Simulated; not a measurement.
Consider NaCoO2 (R-3m).

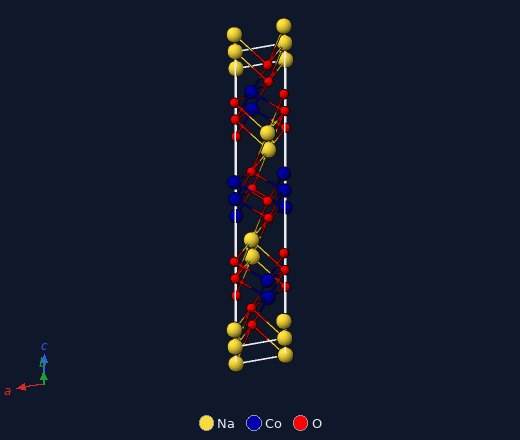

The structure (sodium yellow, cobalt blue, oxygen red). Bonds to atoms that aren't drawn are left out. 1×2×1 conventional cells are drawn. Some periodic images of atoms are drawn too.

Symmetry: R-3m, No. 166, trigonal system. The conventional cell has a = 2.881 Å, b = 2.881 Å, c = 15.440 Å, α = 90.00°, β = 90.00°, γ = 120.00°. Nearest to Na lie 6 O at 2.30 Å. Co has 6 O at 1.93 Å nearest. O has 3 Co at 1.93 Å and 3 Na at 2.30 Å nearest. Farther neighbours and most contacts between anions are not listed.

```
Na Co O
1.0
     2.29228    4.32971    2.29228
     2.29228    2.29228    4.32971
     4.32971    2.29228    2.29228
Na Co O
1 1 2
Direct
  0.00000 0.00000 0.00000
  0.50000 0.50000 0.50000
  0.23059 0.23059 0.23059
  0.76941 0.76941 0.76941
```

The cell and positions are those that the Materials Project relaxed with its own functionals (PBE, PBE+U or r2SCAN), kept fixed. The program's search for lower electronic states was switched off, so nothing shows that the state found is the lowest. PAW set soft_2, made with PBE.

A constrained-RPA run (non-magnetic LDA; Co d, bands v3 to c2, 6×6×6 mesh, medium accuracy) builds 5 functions on bands 3.1 eV wide, with 6.0 electrons in the window. The bare on-site interaction is 19.6 eV and the bare J 0.63 eV.

Estimate U, U′ and J.

On the Co d shell, U = 4.42 eV (23 % of the bare value), U′ = 3.38 eV, J = 0.51 eV.

The parent state is non-magnetic and the interaction static (zero frequency); U depends on the window and the orbitals, so it belongs to this model alone.

The run (SCF and constrained RPA, LDA, NaCoO2, 4 atoms, k-mesh 10×10×10, cutoff 420 eV, screening k-mesh 6×6×6) took 12 min on 4 threads of Arm Neoverse V2, shared host.

[Paths, hosts, dates, memory and timing lines, banners, echoed tables and standing remarks are left out of the program output.]

[Logs are printed without paths, hosts, clocks, repeated set-up lines and the standing remarks that a program may print on its own settings, such as how far it seeks lower states.]

[Runs of the session that timed out or met a known fault of the program may be left out.]

[Hosts, paths, dates, database ids (printed as entryN), source tags and the programs' standing remarks are cut or masked in the printed files.]
